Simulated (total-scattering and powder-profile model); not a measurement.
# When intensities mislead: texture in Sc₃CoC₄

Sc₃CoC₄ in the orthorhombic space group Immm, with a = 3.393 Å, b = 4.369 Å and c = 11.985 Å. The lines were simulated for Mo Kα₁ and Kα₂ radiation, once for crystallites that point in all directions alike and once for a sample with a preferred orientation. Lines that stand closer than their width are drawn as one, and each pattern is scaled to its own strongest.

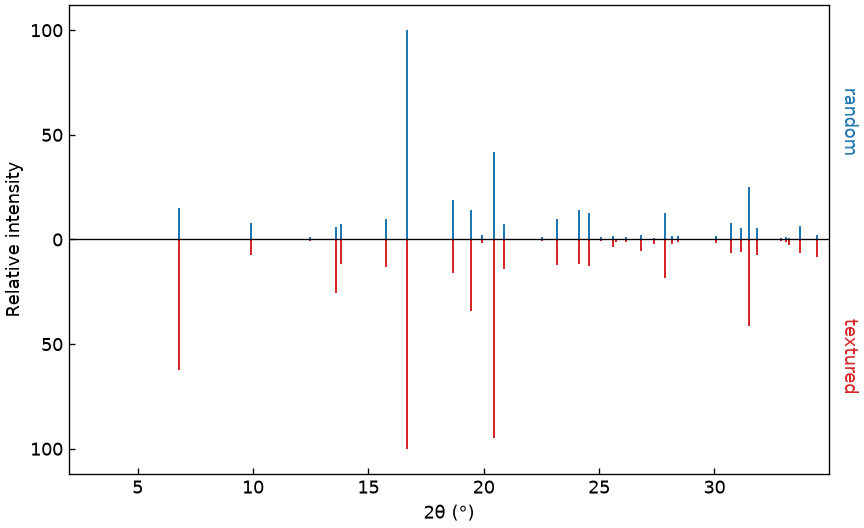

The clearest sign is the peak at 20.5°, (114) and (006): 42 % of the strongest in the random powder, 95 % in the textured one. The texture follows the March–Dollase function with parameter 0.7, under 1: crystallites lie mostly with (001) planes parallel to the sample's surface, as plates do, and reflections of planes near to them gain. All lines stay in place. Only the intensities mislead, for instance when they are used to find atomic positions or phase fractions.
